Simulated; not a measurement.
# The complex V_O-Zr_Si in SiO2 (P3_121) at charge 0, part 2 of 2

How does the lattice of SiO2 (P3_121) respond to V_O-Zr_Si at charge 0, and which states lie at the filling edge? The model is a cell of 72 host atoms with 1 site emptied and Zr put on another atom's site.

Plane-wave PAW DFT, r2SCAN; relaxation and single points of a defect supercell.

So far: The structure; Geometry, r2SCAN.

## 2. Geometry, r2SCAN (continued)

Level of this step: plane-wave PAW DFT, r2SCAN; relaxation of all atoms of a defect supercell; PAW set soft_1.

Relaxation path:

| step | energy less that of the first step (eV) | largest force component (eV/Å) |
| --- | --- | --- |
| 1 | 0.0000 | 19.5644 |
| 2 | -7.4363 | 5.3462 |
| 3 | -9.3957 | 1.3424 |
| 4 | -9.7063 | 0.6521 |
| 5 | -9.7348 | 0.6750 |
| 6 | -9.7823 | 0.1552 |
| 7 | -9.7734 | 0.1068 |
| 8 | -9.7826 | 0.2383 |
| 9 | -9.7876 | 0.0218 |
| 10 | -9.7876 | 0.0366 |
| 11 | -9.7877 | 0.0060 |

Relaxation step 7 was tried and not accepted.

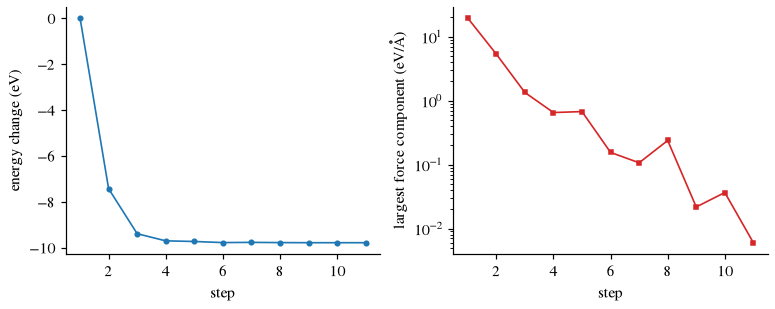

Energy and largest force along the relaxation.

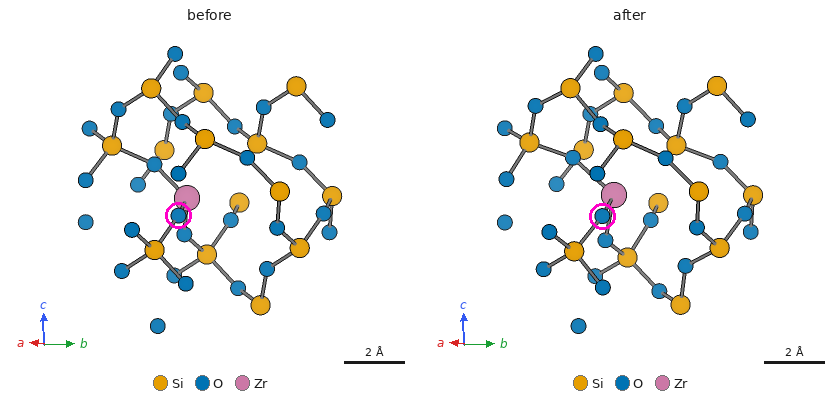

Before and after: the atoms that start within 5 Å of the centre. O9, which moves most, is ringed if it is among them. Bonds to atoms that aren't drawn are left out.

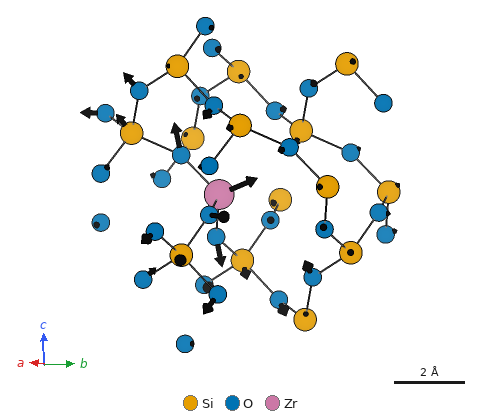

Displacements in the relaxation from the typed sites near the centre, exaggerated, the mean shift taken out; the longest in the cell stands for 0.38 Å. Bonds to atoms that aren't drawn are left out.

The atoms that moved most (Å, from the sites as typed, ahead of the random displacement, the mean shift of all atoms taken out):

```
atom      dx      dy      dz  length
  O9   0.289   0.251  -0.035   0.384
Zr10  -0.007   0.251   0.093   0.267
 O15  -0.004  -0.046   0.220   0.225
  O4  -0.039   0.024  -0.198   0.204
 O41   0.125  -0.056  -0.130   0.188
 O39   0.131  -0.041  -0.076   0.157
 O32   0.065  -0.142   0.007   0.156
Si37   0.133   0.041  -0.049   0.147
```

The largest force component ends at 0.0060 eV/Å, within the tolerance of 0.02 eV/Å. The energy fell by 9.79 eV, counted from the randomly displaced start.

Neighbours of the ideal centre at the end:

```csv
atom,distance (Å)
Zr10,0.553
O15,2.162
O4,2.189
O9,2.251
Si29,2.252
O14,3.062
O25,3.253
O44,3.317
Si2,3.320
O34,3.331
```

## 3. Levels and charges at this geometry

The relaxed structure is kept and the sampling changed to a 2×2×2 shifted mesh. This run also reports how far each state near the gap is spread.

The sampling is now a 2×2×2 shifted mesh.

File q0.point/input.yaml:

```yaml
crystal:
  checkpoint: "../q0.relax.run"
  host: checkpoint
basis:
  ecutwfc: 500
  xc_grid: 2
hamiltonian:
  xc: r2scan
  pseudopotentials: { kind: paw, paw: { folder: soft_1 } }
kpoints:
  mp_grid: { grid: [2, 2, 2], shift: [0.5, 0.5, 0.5] }
scf:
  occupations: { method: fermi_dirac, width: 0.01 }
  max_iter: 60
output:
  forces: true
  eigenvalues: true
  charged_corrections:
    epsilon: [2.49, 2.49, 2.52]
    static_epsilon: [4.64, 4.64, 4.86]
    defect_position: [0.279454, 0.346713, 0.529479]
  eigenstates: { localisation: true }
  populations: true
  band_densities: [{ bands: [v1, v1] }, { bands: [c1, c1] }]
  write_density: true
  write_potential: true
  volumetric_format: npy
checkpoint:
  read: "../q0.relax.run"
  write: "../q0.point.run"
  compress: false
  write_wavefunctions: false
  write_every: 100000
```

Started as:

```sh
$ dft run input.yaml --threads 8 --pin off --max-ram 15073MiB --backend cpu --events-out ev --progress --plain --runs-dir out
```

Numbers of over 12 decimals in the logs are rounded to 6 here.

Log:

```text
[...]
crystal.checkpoint: the structure is that of <dir>, a `relax` run, at its step 11: its result, under r2scan at a charge of 0 e; 71 atoms read, 0 with a starting moment; crystal.structure_sha256 for this input is
[...]
Crystal: 71 atoms, lattice volume = 908.797 Å³
Basis set: ecut = 500 eV, 23025 PW (Γ), exchange–correlation on 144×144×160 points (8 copies of the dense FFT grid, shifted against one another)
Bands: 264, of which v1, the nominal top of the filled ones, is band 193 counted from 1 (192 counted from 0)
Symmetry: 1 space group operations
[...]
k-points: 4 of 8 (time reversal used)
[...]
Stability of the state it starts from, as read at its close in the unpolarized treatment: not read negative (Ritz values of 1 − χ₀K, real part plus size of imaginary part, from 0.99 to 1.5, by its mixing steps under no symmetry)
[...]
SCF iter   4: F=-45707.292394 eV  HF=-45707.292394 eV  |F-HF|=4.47e-9  |Δ(HF+E_count)|=   1.02e-8  Δρ=2.35e-6  dr2=4.53e-8  dr2_τ=4.06e-9  ethr=2.59e-11  ⟨swp⟩=12.5  Hψ=8451  notcnv=0
SCF 1 converged in 4 iterations: F = -45707.292394 eV  dr2 = 4.53e-8
[...]
SCF converged after 4 iterations
Free energy (F): -45707.292394 eV
[...]
Internal energy: -45707.292394 eV  (E = F + TS)
E sigma→0 (E₀):  -45707.292394 eV
Fermi energy:    5.999262 eV
[...]
--- Forces (eV/Å), atoms counted from 1 ---
  atom   1  Si     0.00103093    -0.00623980     0.00282276
  atom   2  Si    -0.00645880    -0.00302307    -0.00557581
  [... 1 atom left out ...]
  atom   4  O      0.01105075    -0.00611347     0.00659363
  [... 4 atoms left out ...]
  atom   9  O     -0.00121139    -0.00238037    -0.00142741
  atom  10  Zr     0.00318836    -0.00156396    -0.00440356
  [... 3 atoms left out ...]
  atom  14  O     -0.00388419    -0.00219869     0.00256126
  atom  15  O     -0.00525783     0.00103895    -0.00737662
  [... 9 atoms left out ...]
  atom  25  O      0.00477211    -0.00040519     0.00285695
  [... 3 atoms left out ...]
  atom  29  Si     0.00093058    -0.00001680     0.00008146
  [... 4 atoms left out ...]
  atom  34  O      0.00962983     0.00406114    -0.00077135
  [... 9 atoms left out ...]
  atom  44  O      0.00422465    -0.00008469     0.00212456
  [... 27 atoms left out ...]
  max |Σ_I F_I| component: 2.10e-3 eV/Å
--- Band table (eV) ---
[...]
[... further k-points left out ...]
--- Löwdin populations: 71 sites ---
  site symbol       q [e]
     0     Si      2.1983
     1     Si      2.2328
  [... 1 atom left out ...]
     3      O      6.7192
  [... 4 atoms left out ...]
     8      O      6.7261
     9     Zr     10.5318
  [... 3 atoms left out ...]
    13      O      6.7854
    14      O      6.7068
  [... 9 atoms left out ...]
    24      O      6.7989
  [... 3 atoms left out ...]
    28     Si      2.8537
  [... 4 atoms left out ...]
    33      O      6.7885
  [... 9 atoms left out ...]
    43      O      6.7950
  [... 27 atoms left out ...]
  spilling = 0.013221 (of n_electrons = 386.000000)
--- Band densities, each state counted as filled ---
  window                                       electrons  max residual (eV)  cut levels
  bands: [v1, v1]                               2.000000             3.5e-9           0
  bands: [c1, c1]                               2.000000             1.0e-4           0
```

Elapsed: 56 s, on 8 threads of Arm Neoverse V2, shared host; peak memory 5.5 GiB.

Under r2SCAN at a 2×2×2 shifted mesh the largest force component on this structure is 0.01 eV/Å.

States next to the filling edge at the first k-point, on the run's own zero (eigenstates.tsv). The participation number counts the atoms that a state is spread over, of 71; bands count from 0.

| spin | band | energy (eV) | occupation | participation | largest share on | share |
| --- | --- | --- | --- | --- | --- | --- |
| both | 187 | 2.031 | 2.00 | 31.2 | O32 | 0.07 |
| both | 188 | 2.080 | 2.00 | 31.1 | O22 | 0.08 |
| both | 189 | 2.095 | 2.00 | 36.5 | O48 | 0.05 |
| both | 190 | 2.139 | 2.00 | 32.0 | O34 | 0.06 |
| both | 191 | 2.178 | 2.00 | 29.0 | O33 | 0.10 |
| both | 192 | 4.133 | 2.00 | 4.2 | Si29 | 0.40 |
| both | 193 | 7.865 | 0.00 | 2.8 | Zr10 | 0.58 |
| both | 194 | 8.031 | 0.00 | 2.8 | Zr10 | 0.58 |
| both | 195 | 9.167 | 0.00 | 3.1 | Zr10 | 0.56 |
| both | 196 | 9.488 | 0.00 | 5.1 | Zr10 | 0.42 |
| both | 197 | 9.627 | 0.00 | 4.2 | Zr10 | 0.47 |

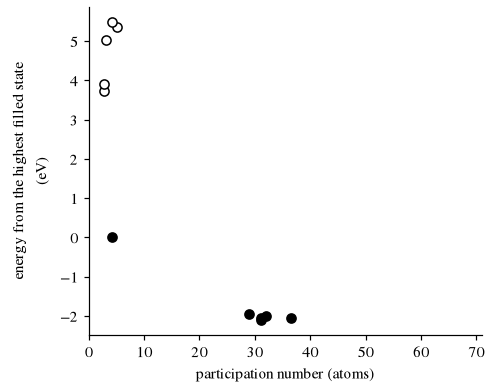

States next to the filling edge at the first k-point: energy against spread. Filled marks are occupied, open marks empty.

Under r2SCAN at the first k-point of a 2×2×2 shifted mesh, the highest filled state is spread over 4 of 71 atoms, and the lowest empty one, 3.73 eV above it, is spread over 3 of 71 atoms.

Löwdin populations of the atoms near the centre, and their excess over far atoms of the same element, which can also hold differences between inequivalent host sites (the log counts sites from 0):

| atom | distance from the centre (Å) | electrons | excess |
| --- | --- | --- | --- |
| Zr10 | 0.55 | 10.532 | - |
| O15 | 2.16 | 6.707 | -0.084 |
| O4 | 2.19 | 6.719 | -0.072 |
| O9 | 2.25 | 6.726 | -0.065 |
| Si29 | 2.25 | 2.854 | 0.654 |
| O14 | 3.06 | 6.785 | -0.006 |
| O25 | 3.25 | 6.799 | 0.008 |
| O44 | 3.32 | 6.795 | 0.004 |

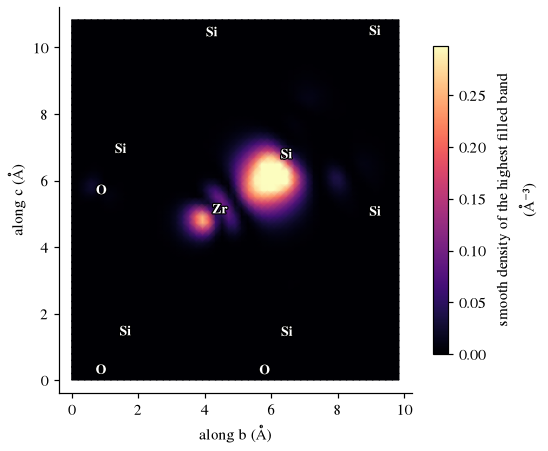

Smooth density of the highest filled band in the bc plane at fractional x = 0.279, through the centre, with atoms of Si and O and Zr within 0.45 Å of it.

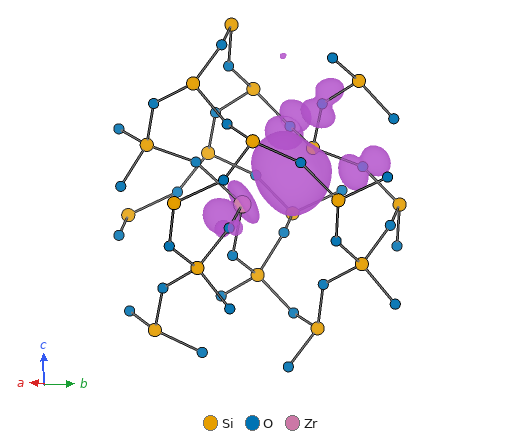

Surface of smooth density of the highest filled band = 0.041 Å⁻³, which holds about 70 % of the integral of its size. Atoms within 5.5 Å of the centre are drawn.

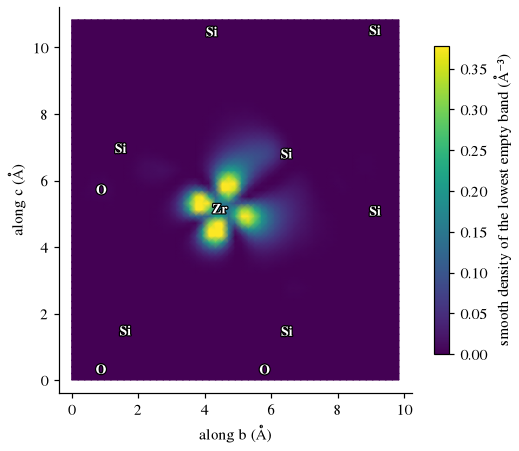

Smooth density of the lowest empty band in the bc plane at fractional x = 0.279, through the centre, with atoms of Si and O and Zr within 0.45 Å of it.

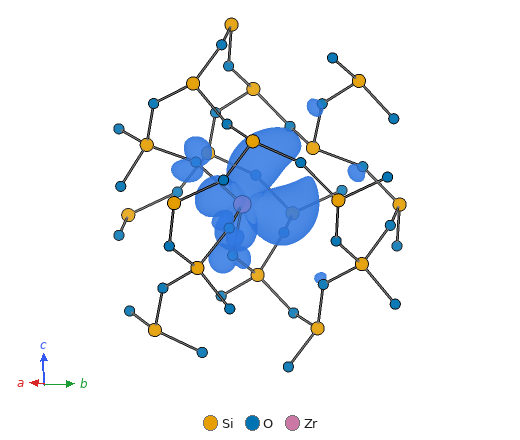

Surface of smooth density of the lowest empty band = 0.035 Å⁻³, which holds about 70 % of the integral of its size. Atoms within 5.5 Å of the centre are drawn.

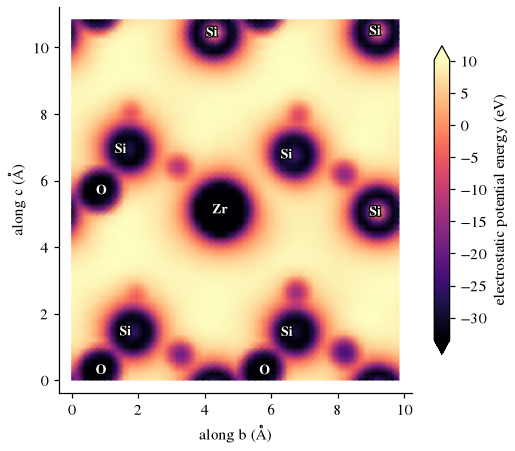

Electrostatic potential energy in the bc plane at fractional x = 0.279, through the centre, with atoms of Si and O and Zr within 0.45 Å of it. With pseudopotentials it is smooth inside the atoms' cores, unlike the true potential.

## 4. Summary of results

```
charge                                                                 : 0
total moment                                                           : none, the run has no spin polarisation
energy gained in the first finished relaxation of this state as set up : 9.79 eV, from the randomly displaced start
largest displacement from the ideal sites                              : 0.38 Å
atoms nearest to the centre                                            : Zr 0.55, O 2.16, O 2.19, O 2.25, Si 2.25, O 3.06 Å
highest filled state at the first k-point                              : spread over 4 of 71 atoms
lowest empty state at the first k-point                                : 3.73 eV above it, spread over 3 of 71 atoms
```

What this shows: At charge 0 the cell relaxes by 9.79 eV from its start (a figure that depends in part on that start) in its first finished relaxation; after the last one (r2SCAN) atoms stand up to 0.38 Å from the ideal sites; at the first k-point the highest filled state is spread over 4 of 71 atoms and the lowest empty one lies 3.73 eV above it. The energy fell by 9.788 eV from the randomly displaced start; against the sites as typed, O9 ends farthest off, by 0.38 Å, once the mean shift is taken out. What this leaves open: r2SCAN makes the gap too small and tends to spread out bound carriers.

[Logs are printed without paths, hosts, clocks, repeated set-up lines and the standing remarks that a program may print on its own settings, such as how far it seeks lower states.]

[Hosts, paths, dates, database ids (printed as entryN), source tags and the programs' standing remarks are cut or masked in the printed files.]

[A defect's name tells the site on which it was built; relaxed atoms can leave that site.]

[For some hosts the program warned that the k-mesh of the response run may be too coarse for force constants and the static dielectric constant; such warnings are not shown here.]
